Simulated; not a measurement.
# MgO: band edges and thermopower

MgO, hexagonal, space group P6̄m2 (No. 187), with a = 2.909 Å and c = 2.657 Å. Bands from the unnamed code (PBEsol, 18 × 18 × 18 k-points) were interpolated to a fine mesh. The Boltzmann equation is solved for rigid bands with a constant relaxation time τ. The cell was relaxed with the same functional.

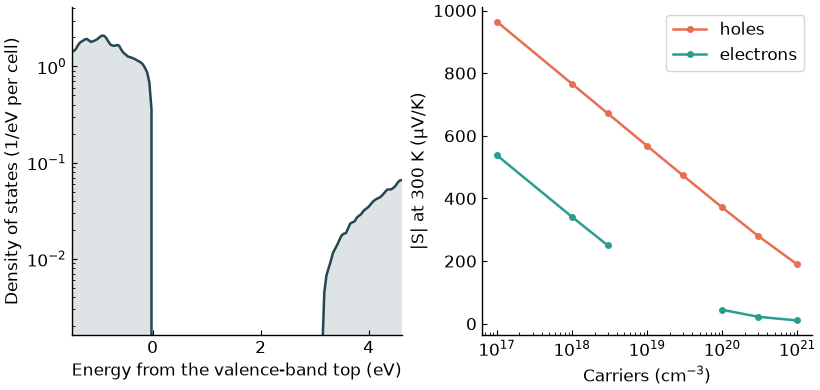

The computed gap is 3.14 eV; gaps from PBEsol are as a rule too small. Within 0.3 eV of the edges of the gap the cell has 0.27 states below and 0.0027 above, both spins counted. Where an edge holds more states, the same number of carriers leaves the Fermi level further out of the band, so |S| is larger for holes: 371 against 44 µV/K for electrons at 10²⁰ cm⁻³. Points that the mesh of k-points doesn't resolve are missing. This is not the usual form of MgO, which has the space group Fm3̄m.

Wall times in the study that this comes from, which may hold more runs than are used here (unnamed code, PBEsol, MgO, 2 atoms, cutoff 420 eV), all on 2 threads of Arm Neoverse V2, shared host:

| run | k-mesh | dense mesh | runs | wall time |
| --- | --- | --- | --- | --- |
| SCF | 9×9×6 | – | 1 | 0.66 s |
| cell relaxation | 9×9×8 | – | 2 | 1.9 to 7.5 s each |
| SCF | 9×9×8 | – | 1 | 0.82 s |
| SCF, dense-mesh levels and bands, from a saved state | 9×9×8 | 18×18×18 | 1 | 4.8 s |
| SCF and states at listed k-points, from a saved state | 9×9×8 | – | 1 | 2.6 s |
